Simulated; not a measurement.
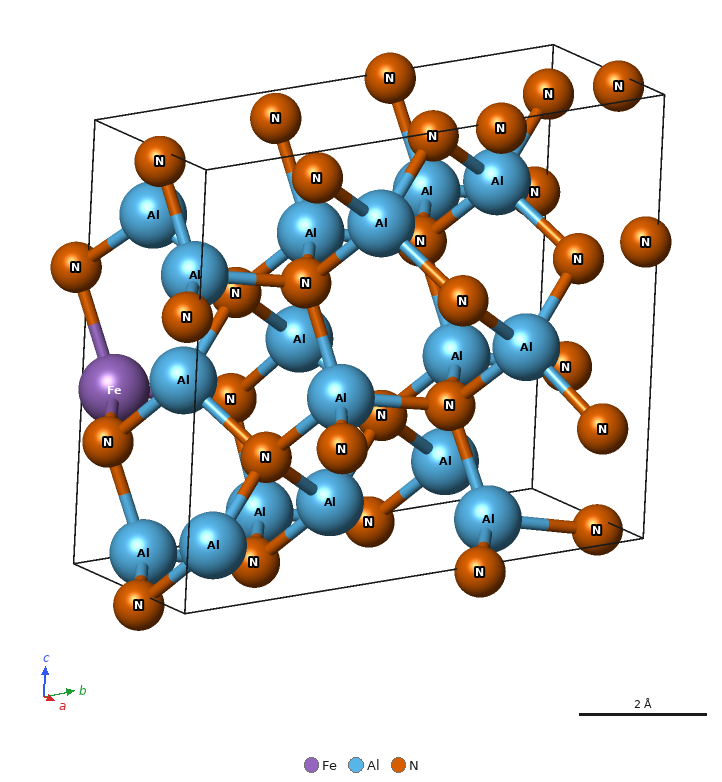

Figure 1. The structure as given in the input (ball-and-stick view of the cell of the calculation, seen slightly off an axis). Near neighbours in the crystal (not all of them lie inside the picture): Fe has 4 N at 2.00 to 2.06 Å; Al has 4 N at 1.84 to 1.92 Å; N has 3 Al at 1.84 to 1.86 Å and 1 Fe at 2.00 to 2.06 Å; N has 4 Al at 1.87 to 1.92 Å.

**Single-point calculation of Al17FeN18 (charge −1) (part 1 of 2)**

- system: Al17FeN18 (defect cell, 36 atoms in the cell, total charge −1)
- method: DFT, LDA, plane waves, PAW, spin-polarised

The structure derives from a Materials Project entry. Figures and captions count atoms from 1; the log counts them from 0 in places.

Input file:
```yaml
crystal:
  lattice:
    - [-4.6600455781, 2.690478569, -4.9785739316]
    - [4.6600455781, 2.690478569, -4.9785739316]
    - [0.0, -5.3809571379, -4.9785739316]
  atoms:
    - { symbol: Fe, position: [0.0543860369, 0.0572000768, 0.3889384676], spin: 2.0 }
    - { symbol: Al, position: [0.3881794736, 0.0552448496, 0.0584891621] }
    - { symbol: Al, position: [0.7218310305, 0.3898520085, 0.3892135626] }
    - { symbol: Al, position: [0.3886016217, 0.7229389516, 0.3894672299] }
    - { symbol: Al, position: [0.0544843265, 0.389855938, 0.0565559944] }
    - { symbol: Al, position: [0.7237820622, 0.0552425185, 0.7228951308] }
    - { symbol: Al, position: [0.3887344289, 0.3892649282, 0.7234773104] }
    - { symbol: Al, position: [0.7241965175, 0.7255002446, 0.0589216722] }
    - { symbol: Al, position: [0.0547322675, 0.7229657949, 0.7233091508] }
    - { symbol: Al, position: [0.1085939833, 0.7786233458, 0.1109570332] }
    - { symbol: Al, position: [0.4447290614, 0.7795089182, 0.7794623391] }
    - { symbol: Al, position: [0.7750720076, 0.1109876491, 0.1097947321] }
    - { symbol: Al, position: [0.4441014497, 0.4461738677, 0.1126897914] }
    - { symbol: Al, position: [0.1097326983, 0.1107394676, 0.7799365534] }
    - { symbol: Al, position: [0.7762389182, 0.778622152, 0.4433274537] }
    - { symbol: Al, position: [0.4452372938, 0.1107438829, 0.4444715439] }
    - { symbol: Al, position: [0.7779607278, 0.4461696251, 0.7788308504] }
    - { symbol: Al, position: [0.1091380507, 0.4453826773, 0.4438654448] }
    - { symbol: "N", position: [0.9160193304, 0.9201146712, 0.2507579967] }
    - { symbol: "N", position: [0.2621903507, 0.9290295766, 0.9303192143] }
    - { symbol: "N", position: [0.5945818084, 0.2635863224, 0.2621121048] }
    - { symbol: "N", position: [0.2610918914, 0.5964296736, 0.2624175397] }
    - { symbol: "N", position: [0.9273885204, 0.2635860658, 0.9293050147] }
    - { symbol: "N", position: [0.5955978857, 0.9290237486, 0.5969233791] }
    - { symbol: "N", position: [0.2613771679, 0.2626753801, 0.5960946028] }
    - { symbol: "N", position: [0.5953711964, 0.5966331455, 0.9300988992] }
    - { symbol: "N", position: [0.9276903808, 0.596424541, 0.5958221091] }
    - { symbol: "N", position: [0.3346449795, 0.9791189732, 0.3154326855] }
    - { symbol: "N", position: [0.6471599758, 0.9860336711, 0.9818856532] }
    - { symbol: "N", position: [0.9781316083, 0.3342446927, 0.3128687237] }
    - { symbol: "N", position: [0.6477189951, 0.6486310686, 0.319500694] }
    - { symbol: "N", position: [0.3172419628, 0.3181815576, 0.9851141435] }
    - { symbol: "N", position: [0.9806998738, 0.9791314605, 0.6693494961] }
    - { symbol: "N", position: [0.6503728729, 0.3181821474, 0.6519697238] }
    - { symbol: "N", position: [0.9847761947, 0.6486328866, 0.9824415388] }
    - { symbol: "N", position: [0.3177298184, 0.6507887503, 0.6524575821] }
  host:
    lattice:
      - [3.1066970521, 0.0, 0.0]
      - [-1.553348526, 2.690478569, 0.0]
      - [0.0, 0.0, 4.9785739316]
    atoms:
      - { symbol: Al, position: [0.6666666667, 0.3333333333, 0.499204992] }
      - { symbol: Al, position: [0.3333333333, 0.6666666667, 0.999204992] }
      - { symbol: "N", position: [0.6666666667, 0.3333333333, 0.880795008] }
      - { symbol: "N", position: [0.3333333333, 0.6666666667, 0.380795008] }
total_charge: -1
basis:
  xc_grid: 3
kpoints:
  mp_grid: { grid: [2, 2, 2], shift: [0.5, 0.5, 0.5] }
hamiltonian:
  xc: lda
scf:
  occupations: { method: gaussian, width: 0.01 }
  lower_state_search: standard
output:
  forces: true
  eigenvalues: true
magnetization:
  spin_polarized: true
```

Launched with:
```bash
dft run input.yaml --threads 8 --pin off --max-ram 20480MiB --backend cpu --events-out ev --progress --plain --runs-dir out
```

Log:
```
Engine: dft, x86_64-unknown-linux-gnu
Pseudopotentials: kind: paw
Pseudopotential: Fe, paw, valence charge 16, recommended cutoff 420 eV (normal), Fe.paw
Pseudopotential: Al, paw, valence charge 3, recommended cutoff 420 eV (normal), Al.paw
Pseudopotential: N, paw, valence charge 5, recommended cutoff 420 eV (normal), N.paw
Functional definition: SPW92
  exchange = slater_x
  correlation = pw_c
Crystal: 36 atoms, lattice volume = 374.521 Å³
Basis set: ecut = 420 eV, 7313 PW (Γ), exchange–correlation on 150×150×150 points (27 copies of the dense FFT grid, shifted against one another)
Bands: 116, of which v1, the nominal top of the filled ones, is band 79 counted from 1 (78 counted from 0)
Symmetry: 1 space group operations
Space group: P1 (ITA 1), of the structure as read, at distance tolerance 7.2e-5 Å
Magnetic group: BNS 1.1 (UNI 1), of the structure as read, at distance tolerance 7.2e-5 Å
k-points: 4 of 8 (time reversal used)
Non-local potential: Fe, projectors of the file, l = 0: 3, l = 1: 2, l = 2: 3, l = 3: 1
Non-local potential: Al, projectors of the file, l = 0: 2, l = 1: 2, l = 2: 1
Non-local potential: N, projectors of the file, l = 0: 2, l = 1: 2, l = 2: 1
PAW form: soft (Blöchl's): semilocal exchange-correlation on the pseudo side does not see the compensation charge
PAW frozen core: Fe, regenerated for the run's functional, and the local potential with it (the file was generated under x = pbe(κ = 0.804, μ = 0.2195149727645171), c = pbe(β = 0.06672455060314922))
PAW frozen core: Al, regenerated for the run's functional, and the local potential with it (the file was generated under x = pbe(κ = 0.804, μ = 0.2195149727645171), c = pbe(β = 0.06672455060314922))
PAW frozen core: N, regenerated for the run's functional, and the local potential with it (the file was generated under x = pbe(κ = 0.804, μ = 0.2195149727645171), c = pbe(β = 0.06672455060314922))
PAW one-centre angular grid: Fe, 590 points (default); XC on 64 Gauss nodes
PAW one-centre angular grid: Al, 110 points (default); XC on 64 Gauss nodes
PAW one-centre angular grid: N, 110 points (default); XC on 64 Gauss nodes
Initial density: superposition of atomic densities (chi_scale 0.1, normalization cell, long waves kept (reshape's long-wave potential 0.26 eV rms))
Starting moments: Σ|m| = 2 μB on 1 of 36 sites
Initial wavefunctions: pseudopotential atomic-orbital guess
Functional: x = slater, c = lda
SCF iter   1: F=—  HF=-19933.209783 eV  |F-HF|=—  |Δ(HF+E_count)|=         —  Δρ=8.04e-2 (↑8.04e-2 ↓6.36e-2)  dr2=7.32e1  dr2_m=4.32e0  M=4.000 μB ∫|m|=4.003 μB  β_m=0.30  ethr=3.10e-3  ⟨swp⟩=6.0  Hψ=3941  notcnv=0  defer=70
Mixer restart at iter 1: flushing history
preconditioner: auto → Kerker (q_TF=auto, 2.363 Å⁻¹)  [metal: Δε(μ)=0.009 eV  Ē_g=13.605 eV  σ=0.010 eV  W_gap=0.44  n_scr=92 (ndim 8)  ℏωp=23.5 eV  f_vac=0.000  D(μ)=87.01/eV (n_scr^D=1762)]
spin=Collinear: Kerker preconditioning applied to the charge; magnetization (m = ρ↑ − ρ↓) channel mixes plain (no charge-response kernel on spin).
SCF iter   2: F=—  HF=-19918.287657 eV  |F-HF|=—  |Δ(HF+E_count)|=    1.49e1  Δρ=4.59e-2 (↑4.59e-2 ↓3.78e-2)  dr2=2.52e1  dr2_m=1.71e0  M=4.000 μB ∫|m|=4.003 μB  β_m=0.49  ethr=3.10e-3  ⟨swp⟩=2.6  Hψ=1763  notcnv=0  defer=243
preconditioner: auto → Resta (q_TF=auto, 2.363 Å⁻¹)  ε∞=4.2  [insulator: Δε(μ)=0.014 eV  Ē_g=13.157 eV  σ=0.010 eV  W_gap=0.61  n_scr=92 (ndim 8)  ℏωp=23.5 eV  f_vac=0.000  D(μ)=66.12/eV (n_scr^D=1154)  ε∞_Penn≈4.2]
spin=Collinear: Resta preconditioning applied to the charge; magnetization (m = ρ↑ − ρ↓) channel mixes plain (no charge-response kernel on spin).
SCF iter   3: F=—  HF=-19910.924586 eV  |F-HF|=—  |Δ(HF+E_count)|=    7.36e0  Δρ=1.27e-2 (↑1.27e-2 ↓1.26e-2)  dr2=1.78e0  dr2_m=4.34e-2  M=4.000 μB ∫|m|=4.005 μB  β_m=0.70  ethr=3.10e-3  ⟨swp⟩=3.0  Hψ=1645  notcnv=0  defer=246
SCF iter   4: F=—  HF=-19910.434087 eV  |F-HF|=—  |Δ(HF+E_count)|=   4.90e-1  Δρ=6.82e-3 (↑6.82e-3 ↓6.34e-3)  dr2=4.90e-1  dr2_m=2.50e-3  M=4.000 μB ∫|m|=4.011 μB  β_m=0.57  ethr=1.13e-3  ⟨swp⟩=3.0  Hψ=1751  notcnv=0  defer=246
SCF iter   5: F=—  HF=-19910.392832 eV  |F-HF|=—  |Δ(HF+E_count)|=   4.13e-2  Δρ=1.30e-3 (↑1.12e-3 ↓1.30e-3)  dr2=1.85e-2  dr2_m=4.25e-4  M=4.000 μB ∫|m|=4.010 μB  β_m=0.72  ethr=3.10e-4  ⟨swp⟩=2.5  Hψ=1762  notcnv=0  defer=246
SCF iter   6: F=—  HF=-19910.399009 eV  |F-HF|=—  |Δ(HF+E_count)|=         —  Δρ=9.00e-4 (↑8.41e-4 ↓9.00e-4)  dr2=1.11e-2  dr2_m=1.04e-4  M=4.000 μB ∫|m|=4.010 μB  β_m=0.72  ethr=1.17e-5  ⟨swp⟩=2.5  Hψ=1664  notcnv=0  defer=246
Mixer restart at iter 6: flushing history
SCF iter   7: F=—  HF=-19910.401670 eV  |F-HF|=—  |Δ(HF+E_count)|=   2.66e-3  Δρ=1.12e-3 (↑1.12e-3 ↓6.96e-4)  dr2=7.73e-3  dr2_m=1.76e-4  M=4.000 μB ∫|m|=4.010 μB  β_m=0.55  ethr=7.01e-6  ⟨swp⟩=2.5  Hψ=1622  notcnv=0  defer=246
SCF iter   8: F=—  HF=-19910.399786 eV  |F-HF|=—  |Δ(HF+E_count)|=   1.88e-3  Δρ=1.75e-4 (↑1.51e-4 ↓1.75e-4)  dr2=3.65e-4  dr2_m=1.26e-5  M=4.000 μB ∫|m|=4.010 μB  β_m=0.67  ethr=4.89e-6  ⟨swp⟩=2.4  Hψ=1760  notcnv=0  defer=246
SCF iter   9: F=—  HF=-19910.399998 eV  |F-HF|=—  |Δ(HF+E_count)|=   2.12e-4  Δρ=7.59e-5 (↑6.36e-5 ↓7.59e-5)  dr2=4.99e-5  dr2_m=1.23e-6  M=4.000 μB ∫|m|=4.010 μB  β_m=0.77  ethr=2.31e-7  ⟨swp⟩=2.0  Hψ=1576  notcnv=0  defer=246
SCF iter  10: F=—  HF=-19910.399996 eV  |F-HF|=—  |Δ(HF+E_count)|=   2.24e-6  Δρ=3.72e-5 (↑2.59e-5 ↓3.72e-5)  dr2=1.10e-5  dr2_m=5.64e-7  M=4.000 μB ∫|m|=4.010 μB  β_m=0.73  ethr=3.16e-8  ⟨swp⟩=2.0  Hψ=1553  notcnv=0  defer=246
SCF iter  11: F=—  HF=-19910.399995 eV  |F-HF|=—  |Δ(HF+E_count)|=   1.67e-6  Δρ=1.71e-5 (↑1.08e-5 ↓1.71e-5)  dr2=1.30e-6  dr2_m=1.97e-7  M=4.000 μB ∫|m|=4.010 μB  β_m=0.86  ethr=6.96e-9  ⟨swp⟩=2.0  Hψ=1561  notcnv=0  defer=246
SCF iter  12: F=—  HF=-19910.399995 eV  |F-HF|=—  |Δ(HF+E_count)|=   3.14e-7  Δρ=1.08e-5 (↑5.47e-6 ↓1.08e-5)  dr2=5.27e-7  dr2_m=7.45e-8  M=4.000 μB ∫|m|=4.010 μB  β_m=0.93  ethr=8.24e-10  ⟨swp⟩=2.0  Hψ=1561  notcnv=0  defer=246
SCF iter  13: F=—  HF=-19910.399995 eV  |F-HF|=—  |Δ(HF+E_count)|=   9.39e-8  Δρ=4.48e-6 (↑3.94e-6 ↓4.48e-6)  dr2=2.45e-7  dr2_m=1.63e-9  M=4.000 μB ∫|m|=4.010 μB  β_m=0.84  ethr=3.34e-10  ⟨swp⟩=2.0  Hψ=1564  notcnv=0  defer=246
SCF iter  14: F=—  HF=-19910.399995 eV  |F-HF|=—  |Δ(HF+E_count)|=   4.32e-8  Δρ=1.63e-6 (↑1.38e-6 ↓1.63e-6)  dr2=2.90e-8  dr2_m=1.67e-10  M=4.000 μB ∫|m|=4.010 μB  β_m=0.74  ethr=1.55e-10  ⟨swp⟩=2.9  Hψ=1492  notcnv=0  defer=246
SCF iter  15: F=-19910.399995 eV  HF=-19910.399995 eV  |F-HF|=1.09e-8  |Δ(HF+E_count)|=   5.57e-9  Δρ=2.35e-6 (↑6.98e-7 ↓2.35e-6)  dr2=1.49e-8  dr2_m=3.85e-9  M=4.000 μB ∫|m|=4.010 μB  ethr=1.84e-11  ⟨swp⟩=12.4  Hψ=5714  notcnv=0
SCF 1 converged in 15 iterations: F = -19910.399995 eV  dr2 = 1.49e-8
  greatest PAW one-centre occupation: 1.005 electrons in one spin orbital (limit 2), on the Fe atom at site 0 (counted from 0), in its partial waves of l = 1
```

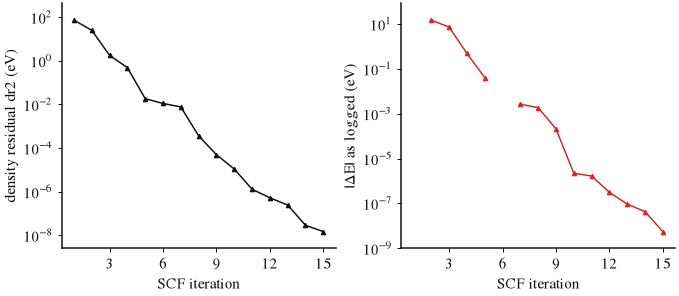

Figure 2. Convergence of the self-consistent field: density residual dr2 and size of the energy change against the SCF iteration. The residual falls at every step.

```
SCF converged after 15 iterations
Magnetization: 4.0000 μB (81.0000 up, 77.0000 down)
Absolute magnetization: 4.0099 μB (∫|ρ↑−ρ↓|, with the PAW one-centre terms)
Spin contamination: 0.0194 ħ² per cell (⟨S²⟩ above its minimum at these occupations)
Per-site moments (μB) at R_I (Å): [(2.9076652748229406, 0.8247728426111766), (0.0024305319541343693, 0.761793291165176), (0.0025471049393332337, 0.7606008129089057), (0.002378361790308498, 0.7588505485203407), (0.002544348043658668, 0.7606391400403465), (0.0024227173018465504, 0.7617175872216426), (0.0007820084248754673, 0.7778404910591311), (8.283308229087249e-5, 0.7803010137164632), (0.002367813532648273, 0.7588102555611752), (0.001554924120533918, 0.761748757921996), (9.866441837384219e-5, 0.7771793606762127), (0.0016136586852758428, 0.7598991487970395), (9.594591795279276e-5, 0.7764455940341277), (0.0017246824658828563, 0.763649779942644), (0.0015540463714262685, 0.7617099236899869), (0.0017337334849232729, 0.7637085098687703), (9.58154137357479e-5, 0.7764384545769746), (0.001989770130086011, 0.7675730381414468), (0.061262929331202566, 0.7598991487970395), (0.0021823941776979816, 0.7771793606762127), (0.0019853372439511004, 0.7764455940341277), (0.002169230998320659, 0.7772026519443613), (0.0019854928418149022, 0.7764384545769746), (0.0021831595037647014, 0.7771902107085334), (0.010359108471363477, 0.7831237588345217), (0.0002857121179429542, 0.7791974142941126), (0.002171110706489541, 0.7772031540030571), (0.07005303585845254, 0.7588505485203407), (0.01069454548925265, 0.7725936825126238), (0.0724798458048648, 0.7606008129089057), (0.01075890631309908, 0.7710939141642219), (0.0012662590241890683, 0.7783764264485548), (0.0699867585573689, 0.7588102555611752), (0.00125560118137372, 0.7783868282024488), (0.010752863620906064, 0.7710872853045405), (0.0010911357762140525, 0.7778404910591311)]
Free energy (F): -19910.399995 eV
Harris-Foulkes:  -19910.399995 eV  (|F-HF|=1.09e-8)
Internal energy: -19910.397681 eV  (E = F + TS)
E sigma→0 (E₀):  -19910.398838 eV
Entropy (-TS):   -0.002314 eV (-0.064 meV/atom)
Fermi energy:    10.070326 eV
```

The run behind this (36 atoms in its input) took 27 s on 8 threads of AMD EPYC (Zen 3), with a peak memory of 1.7 GiB. The machine was shared, and the program was a development build.
